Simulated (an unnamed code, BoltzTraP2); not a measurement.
# Strain and the band edges of AgCl

Aim: how do the band edges of AgCl move and split under small strains? The cell was relaxed beforehand at this level; its volume lies 10.1 % under that of the starting entry.

Method: DFT LDA, scalar-relativistic, plane waves, PAW, in the unnamed code.

**1. The starting structure**

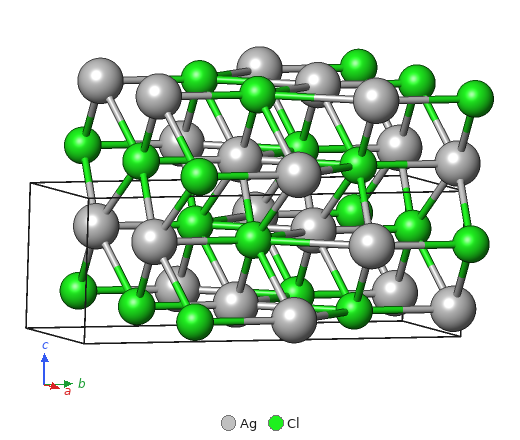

Start, viewed slightly off an axis; silver light grey, chlorine green. 2×1×2 cells are drawn. This picture shows the conventional cell, with its axes. Some periodic images of atoms are drawn too.

**2. Tighter thresholds**

The runs that follow take small differences, which need a base closer to rest than an ordinary relaxation gives.

File input.yaml:

```yaml
crystal:
  lattice:
    - [1.8303371797, -5.317914209, 0.0]
    - [1.8303371797, 5.317914209, 0.0]
    - [0.0, 0.0, 3.7676414255]
  atoms:
    - { symbol: Ag, position: [0.3996042228, 0.6003957772, 0.75] }
    - { symbol: Ag, position: [0.6003957772, 0.3996042228, 0.25] }
    - { symbol: Cl, position: [0.8634784643, 0.1365215357, 0.25] }
    - { symbol: Cl, position: [0.1365215357, 0.8634784643, 0.75] }
kpoints:
  mp_grid: { grid: [10, 10, 10] }
hamiltonian:
  xc: lda
scf:
  occupations: { method: fixed }
output:
  forces: true
  stress: true
  eigenvalues: true
relax:
  adjacent_minimum: "off"
  f_tol: 0.001
  max_steps: 60
  cell: { stress_tol: 0.01 }
```

Run with:

```console
> dft run input.yaml --threads 2 --pin off --max-ram 5120MiB --backend cpu --events-out ev --progress --plain --runs-dir out
```

Numbers of over 12 decimals in the logs are rounded to 6 here.

The program printed:

```text
Engine: dft, x86_64-unknown-linux-gnu
Pseudopotentials: kind: paw
Pseudopotential: Ag, paw, valence charge 19, recommended cutoff 420 eV (normal), Ag.paw
Pseudopotential: Cl, paw, valence charge 7, recommended cutoff 420 eV (normal), Cl.paw
Functional definition: SPW92
  exchange = slater_x
  correlation = pw_c
Crystal: 4 atoms, lattice volume = 73.345 Å³
Basis set: ecut = 420 eV, 1431 PW (Γ)
[...]
cell:  # Å, volume = 73.3479 Å³
    - [1.831625, -5.314628, 0.0]
    - [1.831625, 5.314628, 0.0]
    - [0.0, 0.0, 3.767454]
  atoms:
    - { symbol: Ag, position: [0.399640, 0.600360, 0.750000] }
    - { symbol: Ag, position: [0.600360, 0.399640, 0.250000] }
    - { symbol: Cl, position: [0.863401, 0.136599, 0.250000] }
    - { symbol: Cl, position: [0.136599, 0.863401, 0.750000] }
[key lines of the parts left out:]
SCF converged after 5 iterations
Free energy (F): -17005.821863 eV
Fermi energy:    10.309636 eV
P = ⅓ Tr σ = 0.0005 GPa (0.005 kbar)
```

The job ended after 41 s (2 threads of Intel Xeon Platinum 8488C (Sapphire Rapids), shared host; peak memory 0.66 GiB; 81 s of CPU time).

Little changed from the start: no atom moved by 0.005 Å and no cell edge by 0.1 %.

This step gave:

| Quantity | Value |
| --- | --- |
| free energy | -17005.8219 eV |
| pressure | 4.65e-4 GPa |
| energy per atom | -4251.4555 eV |
| volume per atom | 18.34 Å³ |
| VBM k | 0.2, 0.3, 0 |
| CBM k | 0, 0, 0 |
| gap on the ground-state mesh | 0.2786 eV |
| direct gap on the ground-state mesh | 1.847 eV |

**3. Effective masses**

Central differences along 13 directions give the curvature at each extremum. Two step lengths are used, which the caption names.

File input.yaml:

```yaml
crystal:
  lattice:
    - [1.8316253848, -5.31462781, 0.0]
    - [1.8316253848, 5.31462781, 0.0]
    - [0.0, 0.0, 3.7674535672]
  atoms:
    - { symbol: Ag, position: [0.3996403284, 0.6003596716, 0.75] }
    - { symbol: Ag, position: [0.6003596716, 0.3996403284, 0.25] }
    - { symbol: Cl, position: [0.8634009932, 0.1365990068, 0.25] }
    - { symbol: Cl, position: [0.1365990068, 0.8634009932, 0.75] }
kpoints:
  mp_grid: { grid: [10, 10, 10] }
hamiltonian:
  xc: lda
scf:
  occupations: { method: gaussian, width: 0.01 }
  n_extra_bands: 10
output:
  eigenvalues: true
  eigenstates:
    kpoints:
      - [0.0, 0.0, 0.0]
      - [0.002332098, 0.002332098, 0.0]
      - [-0.006766794, 0.006766794, 0.0]
      - [0.0, 0.0, 0.004796871]
      - [-0.003135804, 0.006433888, 0.0]
      - [0.006433888, -0.003135804, 0.0]
      - [0.001649042, 0.001649042, 0.0033919]
      - [0.001649042, 0.001649042, -0.0033919]
      [... 151 more points cut here ...]
checkpoint:
  read: start.run
  write: ck
  compress: false
  write_wavefunctions: false
  write_every: 100000
```

The program printed:

```text
[...]
Crystal: 4 atoms, lattice volume = 73.348 Å³
Basis set: ecut = 420 eV, 1431 PW (Γ)
Bands: 36, of which v1, the nominal top of the filled ones, is band 26 counted from 1 (25 counted from 0)
Symmetry: 8 space group operations
[...]
k-points: 186 of 1000
[...]
--- Band table (eV; the first three rows and the last of 186) ---
  k-point 0: bands = [... 22 lower, 7.8633, 8.2555, 8.5764, 8.7416, 10.5882, 13.2617, 18.2541, 18.3169, ... 6 higher]
  k-point 1: bands = [... 22 lower, 8.2079, 8.2722, 8.5595, 8.8234, 11.0344, 13.5461, 18.0942, 18.3739, ... 6 higher]
  k-point 2: bands = [... 22 lower, 8.4438, 8.6504, 8.9366, 9.0968, 11.9292, 14.2784, 17.5695, 18.5249, ... 6 higher]
  k-point 185: bands = [... 22 lower, 9.4735, 9.4735, 10.1487, 10.1487, 13.5688, 13.5688, 17.5433, 17.5433, ... 6 higher]
[key lines of the parts left out:]
SCF converged after 2 iterations
Free energy (F): -17005.821863 eV
Fermi energy:    10.449168 eV
```

Wall time 12 s (2 threads); peak memory 0.64 GiB; 23 s of CPU time.

This step gave:

* gap: 0.2744 eV
* least direct gap at the extrema: 1.847 eV

Principal masses from central differences at 0.008 and 0.03 1/Å; none where several bands meet, where no mass tensor could be fitted or where the gap at the point is too small for a parabola. Band extrema:

```csv
band,point,k1,k2,k3,valleys in the zone,degeneracy,E - E_VBM (eV),direct gap there (eV),m1 (m_e),m2 (m_e),m3 (m_e),DOS mass of one valley (m_e),conductivity mass (m_e),non-parabolicity (1/eV)
conduction,Γ,0,0,0,1,1,0.2744,1.847,0.202,0.205,0.347,0.243,0.236,-
valence,Γ-SIGMA_0 0.87,0.2439,0.2439,0,2,1,0,2.644,0.461,0.692,7.97,1.37,0.802,-
valence,Z,0,0,-0.5,1,2,-0.1192,4.463,-,-,-,-,-,-
```

The refined gap is 0.274 eV, 4 meV under the value on the ground-state mesh, which misses an extremum.

**4. Strained cell: uniform, +0.5 %**

Uniform scaling of the cell gives the volume potentials and the stiffness against it.

The cell differs from the one that the last finished run ended in (a 5.621 → 5.650 Å, b 5.621 → 5.650 Å, c 3.767 → 3.786 Å).

File input.yaml:

```yaml
crystal:
  lattice:
    - [1.8407835117, -5.341200949, 0.0]
    - [1.8407835117, 5.341200949, 0.0]
    - [0.0, 0.0, 3.786290835]
  atoms:
    - { symbol: Ag, position: [0.3996403284, 0.6003596716, 0.75] }
    - { symbol: Ag, position: [0.6003596716, 0.3996403284, 0.25] }
    - { symbol: Cl, position: [0.8634009932, 0.1365990068, 0.25] }
    - { symbol: Cl, position: [0.1365990068, 0.8634009932, 0.75] }
kpoints:
  mp_grid: { grid: [8, 8, 8] }
hamiltonian:
  xc: lda
scf:
  occupations: { method: gaussian, width: 0.01 }
  n_extra_bands: 7
output:
  forces: true
  stress: true
  eigenvalues: true
  eigenstates: { kpoints: [[0.0, 0.0, 0.0], [-0.243851451, -0.243877297, 0.0]] }
  write_potential: true
  volumetric_format: npy
relax:
  adjacent_minimum: "off"
  f_tol: 0.002
  max_steps: 30
```

The program printed:

```text
[...]
--- Relaxed structure (3 steps of the walk, 3 accepted, 0 SCFs on fresh bases) ---
  F+E_penalty+E_count = -17005.81791733 eV   max|allowed force component| = 1.504e-3 eV/Å
  atoms:
    - { symbol: Ag, position: [0.399575, 0.600425, 0.75] }
    - { symbol: Ag, position: [0.600425, 0.399575, 0.250000] }
    - { symbol: Cl, position: [0.863703, 0.136297, 0.250000] }
    - { symbol: Cl, position: [0.136297, 0.863703, 0.75] }
[key lines of the parts left out:]
SCF converged after 4 iterations
Free energy (F): -17005.817917 eV
Fermi energy:    10.156596 eV
P = ⅓ Tr σ = -1.1027 GPa (-11.027 kbar)
```

Run time: 13 s. Hardware: 2 threads; peak memory 0.54 GiB; 26 s of CPU time.

Hardly anything moved in the relaxation; the energy changed by under 0.2 meV an atom.

From the run's Fermi level; bands 1 to 26 are filled. Levels at the listed points:

```csv
k1,k2,k3,band 24 (eV),band 25 (eV),band 26 (eV),band 27 (eV),band 28 (eV),band 29 (eV)
0,0,0,-2.13,-1.838,-1.677,0.1326,2.823,7.805
-0.2439,-0.2439,0,-1.051,-0.269,-0.1305,2.545,5.016,5.154
```

The pressure is -1.10 GPa.

**5. Strained cell: uniform, -0.5 %**

The opposite sign, so that central differences cancel the even orders.

The cell differs from the one that the last finished run ended in (a 5.650 → 5.593 Å, b 5.650 → 5.593 Å, c 3.786 → 3.749 Å).

input.yaml, as its differences from that of step 4:

```diff
@@ -2,5 +2,5 @@
   lattice:
-    - [1.8407835117, -5.341200949, 0.0]
-    - [1.8407835117, 5.341200949, 0.0]
-    - [0.0, 0.0, 3.786290835]
+    - [1.8224672578, -5.2880546709, 0.0]
+    - [1.8224672578, 5.2880546709, 0.0]
+    - [0.0, 0.0, 3.7486162993]
   atoms:
```

The program printed:

```text
[...]
Crystal: 4 atoms, lattice volume = 72.253 Å³
Basis set: ecut = 420 eV, 1423 PW (Γ)
Bands: 33, of which v1, the nominal top of the filled ones, is band 26 counted from 1 (25 counted from 0)
Symmetry: 8 space group operations
[...]
k-points: 105 of 512
[...]
--- Relaxed structure (3 steps of the walk, 3 accepted, 0 SCFs on fresh bases) ---
  F+E_penalty+E_count = -17005.81772600 eV   max|allowed force component| = 1.128e-3 eV/Å
  atoms:
    - { symbol: Ag, position: [0.399666, 0.600334, 0.750000] }
    - { symbol: Ag, position: [0.600334, 0.399666, 0.25] }
    - { symbol: Cl, position: [0.863128, 0.136872, 0.25] }
    - { symbol: Cl, position: [0.136872, 0.863128, 0.750000] }
[key lines of the parts left out:]
SCF converged after 4 iterations
Free energy (F): -17005.817726 eV
Fermi energy:    10.750661 eV
P = ⅓ Tr σ = 1.2025 GPa (12.025 kbar)
```

Wall time 12 s (2 threads); peak memory 0.54 GiB; 24 s of CPU time.

Hardly anything moved in the relaxation; the energy changed by under 0.2 meV an atom.

From the run's Fermi level; bands 1 to 26 are filled. Levels at the listed points:

```csv
k1,k2,k3,band 24 (eV),band 25 (eV),band 26 (eV),band 27 (eV),band 28 (eV),band 29 (eV)
0,0,0,-2.261,-1.912,-1.743,0.1444,2.798,7.764
-0.2439,-0.2439,0,-1.103,-0.2899,-0.1421,2.47,5.051,5.062
```

The pressure is 1.20 GPa.

**6. Strained cell: along x, +0.5 %**

A stretch along x gives the potentials and stresses for that axis.

input.yaml, as its differences from that of step 5:

```diff
@@ -2,5 +2,5 @@
   lattice:
-    - [1.8224672578, -5.2880546709, 0.0]
-    - [1.8224672578, 5.2880546709, 0.0]
-    - [0.0, 0.0, 3.7486162993]
+    - [1.8407835117, -5.31462781, 0.0]
+    - [1.8407835117, 5.31462781, 0.0]
+    - [0.0, 0.0, 3.7674535672]
   atoms:
```

The program printed:

```text
[...]
Crystal: 4 atoms, lattice volume = 73.715 Å³
Basis set: ecut = 420 eV, 1431 PW (Γ)
Bands: 33, of which v1, the nominal top of the filled ones, is band 26 counted from 1 (25 counted from 0)
Symmetry: 8 space group operations
[...]
k-points: 105 of 512
[...]
--- Relaxed structure (4 steps of the walk, 4 accepted, 0 SCFs on fresh bases) ---
  F+E_penalty+E_count = -17005.82117031 eV   max|allowed force component| = 2.446e-5 eV/Å
  atoms:
    - { symbol: Ag, position: [0.399427, 0.600573, 0.75] }
    - { symbol: Ag, position: [0.600573, 0.399427, 0.25] }
    - { symbol: Cl, position: [0.863497, 0.136503, 0.25] }
    - { symbol: Cl, position: [0.136503, 0.863497, 0.75] }
[key lines of the parts left out:]
SCF converged after 4 iterations
Free energy (F): -17005.821170 eV
Fermi energy:    10.342364 eV
P = ⅓ Tr σ = -0.4036 GPa (-4.036 kbar)
```

Elapsed: 19 s, on 2 threads; peak memory 0.54 GiB; 37 s of CPU time.

Hardly anything moved in the relaxation; the energy changed by under 0.2 meV an atom.

From the run's Fermi level; bands 1 to 26 are filled. Levels at the listed points:

```csv
k1,k2,k3,band 24 (eV),band 25 (eV),band 26 (eV),band 27 (eV),band 28 (eV),band 29 (eV)
0,0,0,-2.166,-1.858,-1.694,0.1359,2.838,7.816
-0.2439,-0.2439,0,-1.046,-0.2785,-0.1338,2.527,5.047,5.148
```

**7. Strained cell: along x, -0.5 %**

The same strain reversed: the difference of the two runs gives the linear term.

input.yaml, as its differences from that of step 6:

```diff
@@ -2,4 +2,4 @@
   lattice:
-    - [1.8407835117, -5.31462781, 0.0]
-    - [1.8407835117, 5.31462781, 0.0]
+    - [1.8224672578, -5.31462781, 0.0]
+    - [1.8224672578, 5.31462781, 0.0]
     - [0.0, 0.0, 3.7674535672]
```

The program printed:

```text
[...]
Crystal: 4 atoms, lattice volume = 72.981 Å³
Basis set: ecut = 420 eV, 1423 PW (Γ)
Bands: 33, of which v1, the nominal top of the filled ones, is band 26 counted from 1 (25 counted from 0)
Symmetry: 8 space group operations
[...]
k-points: 105 of 512
[...]
--- Relaxed structure (3 steps of the walk, 3 accepted, 0 SCFs on fresh bases) ---
  F+E_penalty+E_count = -17005.82114339 eV   max|allowed force component| = 1.036e-3 eV/Å
  atoms:
    - { symbol: Ag, position: [0.399830, 0.600170, 0.75] }
    - { symbol: Ag, position: [0.600170, 0.399830, 0.25] }
    - { symbol: Cl, position: [0.863325, 0.136675, 0.25] }
    - { symbol: Cl, position: [0.136675, 0.863325, 0.75] }
[key lines of the parts left out:]
SCF converged after 5 iterations
Free energy (F): -17005.821143 eV
Fermi energy:    10.558926 eV
P = ⅓ Tr σ = 0.4190 GPa (4.190 kbar)
```

Wall time 16 s (2 threads); peak memory 0.54 GiB; 32 s of CPU time.

Hardly anything moved in the relaxation; the energy changed by under 0.2 meV an atom.

From the run's Fermi level; bands 1 to 26 are filled. Levels at the listed points:

```csv
k1,k2,k3,band 24 (eV),band 25 (eV),band 26 (eV),band 27 (eV),band 28 (eV),band 29 (eV)
0,0,0,-2.222,-1.89,-1.724,0.1404,2.784,7.793
-0.2439,-0.2439,0,-1.108,-0.2795,-0.1381,2.489,5.019,5.071
```

**8. Strained cell: along y, +0.5 %**

A stretch along y gives the potentials and stresses for that axis.

The cell differs from the one that the last finished run ended in (a 5.618 → 5.647 Å, b 5.618 → 5.647 Å).

input.yaml, as its differences from that of step 7:

```diff
@@ -2,4 +2,4 @@
   lattice:
-    - [1.8224672578, -5.31462781, 0.0]
-    - [1.8224672578, 5.31462781, 0.0]
+    - [1.8316253848, -5.341200949, 0.0]
+    - [1.8316253848, 5.341200949, 0.0]
     - [0.0, 0.0, 3.7674535672]
```

The program printed:

```text
[...]
Crystal: 4 atoms, lattice volume = 73.715 Å³
Basis set: ecut = 420 eV, 1439 PW (Γ)
Bands: 33, of which v1, the nominal top of the filled ones, is band 26 counted from 1 (25 counted from 0)
Symmetry: 8 space group operations
[...]
k-points: 105 of 512
[...]
--- Relaxed structure (3 steps of the walk, 3 accepted, 0 SCFs on fresh bases) ---
  F+E_penalty+E_count = -17005.82133055 eV   max|allowed force component| = 5.607e-4 eV/Å
  atoms:
    - { symbol: Ag, position: [0.399680, 0.600320, 0.75] }
    - { symbol: Ag, position: [0.600320, 0.399680, 0.25] }
    - { symbol: Cl, position: [0.863476, 0.136524, 0.25] }
    - { symbol: Cl, position: [0.136524, 0.863476, 0.75] }
[key lines of the parts left out:]
SCF converged after 4 iterations
Free energy (F): -17005.821331 eV
Fermi energy:    10.365516 eV
P = ⅓ Tr σ = -0.3078 GPa (-3.078 kbar)
```

Elapsed: 14 s, on 2 threads; peak memory 0.52 GiB.

From the run's Fermi level; bands 1 to 26 are filled. Levels at the listed points:

```csv
k1,k2,k3,band 24 (eV),band 25 (eV),band 26 (eV),band 27 (eV),band 28 (eV),band 29 (eV)
0,0,0,-2.18,-1.872,-1.716,0.1353,2.799,7.818
-0.2439,-0.2439,0,-1.1,-0.2714,-0.133,2.499,5.017,5.124
```

**9. Strained cell: along y, -0.5 %**

The opposite sign, so that central differences cancel the even orders.

The cell differs from the one that the last finished run ended in (a 5.647 → 5.596 Å, b 5.647 → 5.596 Å, γ 142.1 → 141.8°).

input.yaml, as its differences from that of step 8:

```diff
@@ -2,4 +2,4 @@
   lattice:
-    - [1.8316253848, -5.341200949, 0.0]
-    - [1.8316253848, 5.341200949, 0.0]
+    - [1.8316253848, -5.2880546709, 0.0]
+    - [1.8316253848, 5.2880546709, 0.0]
     - [0.0, 0.0, 3.7674535672]
```

The program printed:

```text
[...]
Crystal: 4 atoms, lattice volume = 72.981 Å³
Basis set: ecut = 420 eV, 1431 PW (Γ)
Bands: 33, of which v1, the nominal top of the filled ones, is band 26 counted from 1 (25 counted from 0)
Symmetry: 8 space group operations
[...]
k-points: 105 of 512
[...]
--- Relaxed structure (3 steps of the walk, 3 accepted, 0 SCFs on fresh bases) ---
  F+E_penalty+E_count = -17005.82133556 eV   max|allowed force component| = 3.296e-4 eV/Å
  atoms:
    - { symbol: Ag, position: [0.399555, 0.600445, 0.75] }
    - { symbol: Ag, position: [0.600445, 0.399555, 0.25] }
    - { symbol: Cl, position: [0.863360, 0.136640, 0.25] }
    - { symbol: Cl, position: [0.136640, 0.863360, 0.75] }
[key lines of the parts left out:]
SCF converged after 4 iterations
Free energy (F): -17005.821336 eV
Fermi energy:    10.536101 eV
P = ⅓ Tr σ = 0.3255 GPa (3.255 kbar)
```

Elapsed: 16 s, on 2 threads; peak memory 0.53 GiB.

From the run's Fermi level; bands 1 to 26 are filled. Levels at the listed points:

```csv
k1,k2,k3,band 24 (eV),band 25 (eV),band 26 (eV),band 27 (eV),band 28 (eV),band 29 (eV)
0,0,0,-2.208,-1.877,-1.702,0.1411,2.823,7.79
-0.2439,-0.2439,0,-1.053,-0.2868,-0.1389,2.518,5.05,5.094
```

(Part 1 of 2 ends here.)

[Launcher and loader lines and one remark on files are left out of these logs.]

[Logs are printed without paths, hosts, clocks, repeated set-up lines and the standing remarks that a program may print on its own settings, such as how far it seeks lower states.]

[Hosts, paths, dates, database ids (printed as entryN), source tags and the programs' standing remarks are cut or masked in the printed files.]
